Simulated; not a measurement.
# Li6S2: single-point calculation

The run: single-point calculation of Li6S2. Method and program: RKS SPW92 (LDA)/def2-TZVP.

The geometry comes from this level: r2SCAN-D4/def2-SVP.

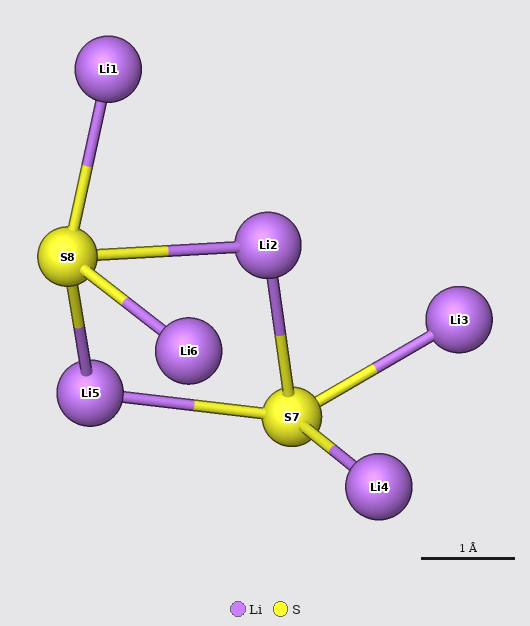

**Figure 1.** The structure (ball-and-stick view, seen at a tilt; atoms are numbered from 1 in the order of the input). Sticks mark near contacts. Bond lengths as drawn: Li–S 2.19 to 2.38 Å.

Input file:
```yaml
crystal:
  periodic: [false, false, false]
  atoms:
    - {symbol: Li, position_ang: [-1.983694, -1.550607, 2.217013]}
    - {symbol: Li, position_ang: [-0.857082, 0.216228, -0.024275]}
    - {symbol: Li, position_ang: [-0.941380, 2.047359, -2.483899]}
    - {symbol: Li, position_ang: [1.476307, 1.921727, -0.290481]}
    - {symbol: Li, position_ang: [0.918872, -1.474258, -0.922393]}
    - {symbol: Li, position_ang: [0.912305, -0.027160, 2.264427]}
    - {symbol: S, position_ang: [0.570154, 0.583294, -1.887266]}
    - {symbol: S, position_ang: [-0.095472, -1.716592, 1.126875]}
basis:
  gaussian: {orbitals: def2-TZVP, initial_orbitals: start.molden}
hamiltonian: {xc: lda}
scf: {omitted_lower_state_checks: [starts]}
output: {orbitals: {seedname: orbitals}}
```

Machine: 4 threads of AMD EPYC, 31 GiB of memory available, shared host.

Command:
```bash
dft run in.yaml --threads 4 --pin off --events-out ev --progress --plain --max-ram 3916MiB
```

What the program printed:
```
Functional definition: SPW92
  name "SPW92"
  cite "Dirac, Proc. Camb. Phil. Soc. 26, 376 (1930) doi:10.1017/S0305004100016108"
  cite "Slater, Phys. Rev. 81, 385 (1951) doi:10.1103/PhysRev.81.385"
  cite "Perdew & Wang, Phys. Rev. B 45, 13244 (1992) doi:10.1103/PhysRevB.45.13244"
  exchange = slater_x
  correlation = pw_c
these checks for a lower state are left out or cut short: starts
1296 factors; their error is unknown
mean field evaluation 1: about -22809.1762 eV, gradient 2.6e1 eV
mean field evaluation 2: about -22809.5940 eV, gradient 4.8e-1 eV
mean field evaluation 4: about -22809.5868 eV, gradient 5.1e-2 eV
mean field -22809.58682740 eV, -838.2368550138 hartree, gradient 2.8e-5 eV, S^2 0.000000; 0 other end points of the search recorded, 0 dependent functions left out
reference -22809.58687541 eV, -838.2368567781 hartree; 25, 25 occupied and 133, 133 virtual orbitals, 1296 factors
Total energy: -22809.58687541 eV, -838.2368567781 hartree
Checks for a lower state left out: starts
```

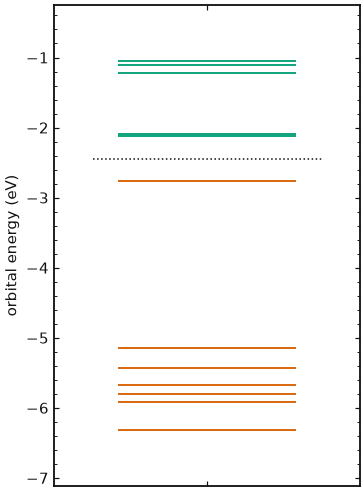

**Figure 2.** Orbital energies near the frontier; the dotted line parts filled from empty levels, and levels within 0.02 eV of each other stand side by side. Highest filled −2.77 eV, lowest empty −2.12 eV, 0.65 eV apart.

Key numbers:

```tsv
quantity	value
outcome	converged
total energy	−22809.5869 eV
SCF solution under orbital rotations	stable
HOMO	−2.77 eV
LUMO	−2.12 eV
wall time	1.2 s (CPU time 3.9 s)
peak memory	0.21 GiB
```
